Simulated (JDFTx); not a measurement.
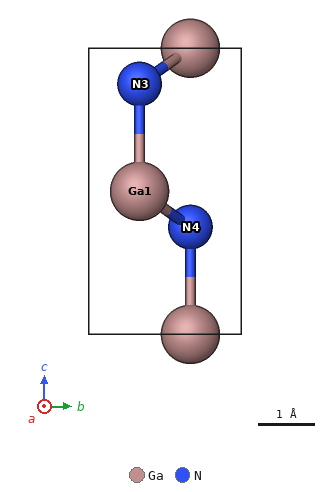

The input geometry (ball-and-stick view of the cell of the calculation, along the a axis; atoms are numbered from 1 in the order of the input). An atom can appear more than once, as a periodic image.

**Band-structure run, with input and output: GaN**

GaN (4 atoms in the cell), computed with Kohn-Sham DFT of a periodic cell, r2SCAN, SG15-PBE-1.2, no spin polarisation (JDFTx 1.7.0 (patched build)).

The structure derives from an entry of the Crystallography Open Database.

### What the program printed
```
*************** JDFTx 1.7.0 (patched build) ***************

Input parsed successfully to the following command list (including defaults):
[... the input with its defaults ...]

---------- Initializing the Grid ----------
R =
[      6.00933     -3.00466            0  ]
[            0      5.20423            0  ]
[            0            0      9.76233  ]
unit cell volume = 305.306
G =
[    1.04557   0.603661         -0  ]
[          0    1.20732          0  ]
[          0         -0   0.643616  ]
Minimum fftbox size, Smin = [  56  56  88  ]
Chosen fftbox size, S = [  56  56  90  ]

---------- Initializing tighter grid for wavefunction operations ----------
R =
[      6.00933     -3.00466            0  ]
[            0      5.20423            0  ]
[            0            0      9.76233  ]
unit cell volume = 305.306
G =
[    1.04557   0.603661         -0  ]
[          0    1.20732          0  ]
[          0         -0   0.643616  ]
Minimum fftbox size, Smin = [  40  40  64  ]
Chosen fftbox size, S = [  40  40  64  ]

---------- Exchange Correlation functional ----------
Initialized LibXC exchange functional 'Re-regularized SCAN exchange by Furness et al'
Initialized LibXC correlation functional 'Re-regularized SCAN correlation by Furness et al'

---------- Setting up pseudopotentials ----------
Width of ionic core gaussian charges (only for fluid interactions / plotting) set to 0

Reading pseudopotential file 'pseudo/Ga.upf':
  'Ga' pseudopotential, 'PBE' functional
  Generated using ONCVPSP code by D. R. Hamann
  13 valence electrons, 0 orbitals, 6 projectors, 602 radial grid points, with lMax = 2
  Core radius for overlap checks: 2.11 bohrs.

Reading pseudopotential file 'pseudo/N.upf':
  'N' pseudopotential, 'PBE' functional
  Generated using ONCVPSP code by D. R. Hamann
  5 valence electrons, 0 orbitals, 4 projectors, 602 radial grid points, with lMax = 1
  Core radius for overlap checks: 1.35 bohrs.

Initialized 2 species with 4 total atoms.

Folded 50 k-points by 1x1x1 to 50 k-points.

---------- Setting up k-points, bands, fillings ----------
No reducable k-points.
Computing the number of bands and number of electrons
Calculating initial fillings.
nElectrons:  36.000000   nBands: 25   nStates: 50

----- Setting up reduced wavefunction bases (one per k-point) -----
average nbasis = 5158.440 , ideal nbasis = 5155.667

---------- Setting up ewald sum ----------
Optimum gaussian width for ewald sums = 2.132122 bohr.
Real space sum over 1089 unit cells with max indices [  5  5  4  ]
Reciprocal space sum over 2873 terms with max indices [  6  6  8  ]

---------- Allocating electronic variables ----------
Reading n from file 'run.n' ... done
Reading tau from file 'run.tau' ... done
Initializing wave functions:  (No orbitals for LCAO)  bandwidth-limited random numbers

----------- Band structure minimization -------------
Minimization will be done independently for each quantum number.

---- Minimization of quantum number:     0  [ +0.0000000 +0.0000000 +0.0000000 ]  0.040000000 ----
BandDavidson: Iter:   0  Eband: +0.833722127618793
BandDavidson: Iter:   1  Eband: +0.650675362544966  dEband: -1.830468e-01
BandDavidson: Iter:   2  Eband: +0.502979692060473  dEband: -1.476957e-01
BandDavidson: Iter:   3  Eband: +0.353039998104850  dEband: -1.499397e-01
[... 850 lines of inner loops ...]
BandDavidson: Iter:  12  Eband: +0.212564035574120  dEband: -2.533969e-06
BandDavidson: Iter:  13  Eband: +0.212563341489528  dEband: -6.940846e-07
BandDavidson: Converged (dEband<1.000000e-06)
	FillingsUpdate:  mu: +0.431119739  nElectrons: 36.000000

Dumping 'bands.eigStats' ...
	eMin: -0.236011 at state 17 ( [ +0.000000 +0.000000 +0.000000 ] spin 0 )
	HOMO: +0.391343 at state 17 ( [ +0.000000 +0.000000 +0.000000 ] spin 0 )
	mu  : +0.431120
	LUMO: +0.468958 at state 17 ( [ +0.000000 +0.000000 +0.000000 ] spin 0 )
	eMax: +0.936493 at state 49 ( [ +0.333333 +0.333333 +0.500000 ] spin 0 )
	HOMO-LUMO gap: +0.077615
	Optical gap  : +0.077615 at state 17 ( [ +0.000000 +0.000000 +0.000000 ] spin 0 )
Done!
```

The run was set up as follows.

### Input file
```
lattice \
    3.1800000000    -1.5900000000     0.0000000000 \
    0.0000000000     2.7539607840     0.0000000000 \
    0.0000000000     0.0000000000     5.1660000000
latt-scale 1.889726124626 1.889726124626 1.889726124626
coords-type Lattice
ion Ga     0.6666666667     0.3333333333     0.5000000000 1
ion Ga     0.3333333333     0.6666666667     0.0000000000 1
ion N      0.6666666667     0.3333333333     0.8750000000 1
ion N      0.3333333333     0.6666666667     0.3750000000 1

ion-species pseudo/Ga.upf
ion-species pseudo/N.upf
elec-cutoff 50 400
elec-ex-corr mgga-x-r2scan mgga-c-r2scan
elec-smearing Fermi 0.0018374661
elec-n-bands 25
electronic-minimize nIterations 30 energyDiffThreshold 1e-06
davidson-band-ratio 1.3
forces-output-coords Cartesian
include path.kpoints
symmetries none
fix-electron-density run.$VAR

dump-name bands.$VAR
dump End Ecomponents EigStats BandEigs Kpoints Forces
```

### File path.kpoints
```
kpoint +0.0000000000 +0.0000000000 +0.0000000000 0.020000000000
kpoint +0.0833333333 +0.0000000000 +0.0000000000 0.020000000000
kpoint +0.1666666667 +0.0000000000 +0.0000000000 0.020000000000
kpoint +0.2500000000 +0.0000000000 +0.0000000000 0.020000000000
kpoint +0.3333333333 +0.0000000000 +0.0000000000 0.020000000000
kpoint +0.4166666667 +0.0000000000 +0.0000000000 0.020000000000
kpoint +0.5000000000 +0.0000000000 +0.0000000000 0.020000000000
kpoint +0.4444444444 +0.1111111111 +0.0000000000 0.020000000000
kpoint +0.3888888889 +0.2222222222 +0.0000000000 0.020000000000
kpoint +0.3333333333 +0.3333333333 +0.0000000000 0.020000000000
kpoint +0.2916666667 +0.2916666667 +0.0000000000 0.020000000000
kpoint +0.2500000000 +0.2500000000 +0.0000000000 0.020000000000
kpoint +0.2083333333 +0.2083333333 +0.0000000000 0.020000000000
kpoint +0.1666666667 +0.1666666667 +0.0000000000 0.020000000000
kpoint +0.1250000000 +0.1250000000 +0.0000000000 0.020000000000
kpoint +0.0833333333 +0.0833333333 +0.0000000000 0.020000000000
kpoint +0.0416666667 +0.0416666667 +0.0000000000 0.020000000000
kpoint +0.0000000000 +0.0000000000 +0.0000000000 0.020000000000
kpoint +0.0000000000 +0.0000000000 +0.1666666667 0.020000000000
kpoint +0.0000000000 +0.0000000000 +0.3333333333 0.020000000000
kpoint +0.0000000000 +0.0000000000 +0.5000000000 0.020000000000
kpoint +0.0714285714 +0.0000000000 +0.5000000000 0.020000000000
kpoint +0.1428571429 +0.0000000000 +0.5000000000 0.020000000000
kpoint +0.2142857143 +0.0000000000 +0.5000000000 0.020000000000
kpoint +0.2857142857 +0.0000000000 +0.5000000000 0.020000000000
kpoint +0.3571428571 +0.0000000000 +0.5000000000 0.020000000000
kpoint +0.4285714286 +0.0000000000 +0.5000000000 0.020000000000
kpoint +0.5000000000 +0.0000000000 +0.5000000000 0.020000000000
kpoint +0.4583333333 +0.0833333333 +0.5000000000 0.020000000000
kpoint +0.4166666667 +0.1666666667 +0.5000000000 0.020000000000
kpoint +0.3750000000 +0.2500000000 +0.5000000000 0.020000000000
kpoint +0.3333333333 +0.3333333333 +0.5000000000 0.020000000000
kpoint +0.2962962963 +0.2962962963 +0.5000000000 0.020000000000
kpoint +0.2592592593 +0.2592592593 +0.5000000000 0.020000000000
kpoint +0.2222222222 +0.2222222222 +0.5000000000 0.020000000000
kpoint +0.1851851852 +0.1851851852 +0.5000000000 0.020000000000
kpoint +0.1481481481 +0.1481481481 +0.5000000000 0.020000000000
kpoint +0.1111111111 +0.1111111111 +0.5000000000 0.020000000000
kpoint +0.0740740741 +0.0740740741 +0.5000000000 0.020000000000
kpoint +0.0370370370 +0.0370370370 +0.5000000000 0.020000000000
kpoint +0.0000000000 +0.0000000000 +0.5000000000 0.020000000000
kpoint +0.5000000000 +0.0000000000 +0.5000000000 0.020000000000
kpoint +0.5000000000 +0.0000000000 +0.3750000000 0.020000000000
kpoint +0.5000000000 +0.0000000000 +0.2500000000 0.020000000000
kpoint +0.5000000000 +0.0000000000 +0.1250000000 0.020000000000
kpoint +0.5000000000 +0.0000000000 +0.0000000000 0.020000000000
kpoint +0.3333333333 +0.3333333333 +0.0000000000 0.020000000000
kpoint +0.3333333333 +0.3333333333 +0.1666666667 0.020000000000
kpoint +0.3333333333 +0.3333333333 +0.3333333333 0.020000000000
kpoint +0.3333333333 +0.3333333333 +0.5000000000 0.020000000000
```

Run as:
```bash
jdftx -c 1 -i bands.in -o bands.out
```

### Summary

- outcome: converged
- space group (tolerance 0.01 Å): P6₃mc (186)
- electrons treated: 36
- gap on the band path: 2.11 eV
- hardware: 1 thread of Intel Xeon (Sapphire Rapids), 32 GiB of memory available, shared host
- wall time: 4.1 min
- peak memory: 0.18 GiB

### Remarks

Points of doubt noted for this run: coarse mesh; metagga forces on grid. The k-point mesh is coarse for a cell of this size, so the results may not be converged.
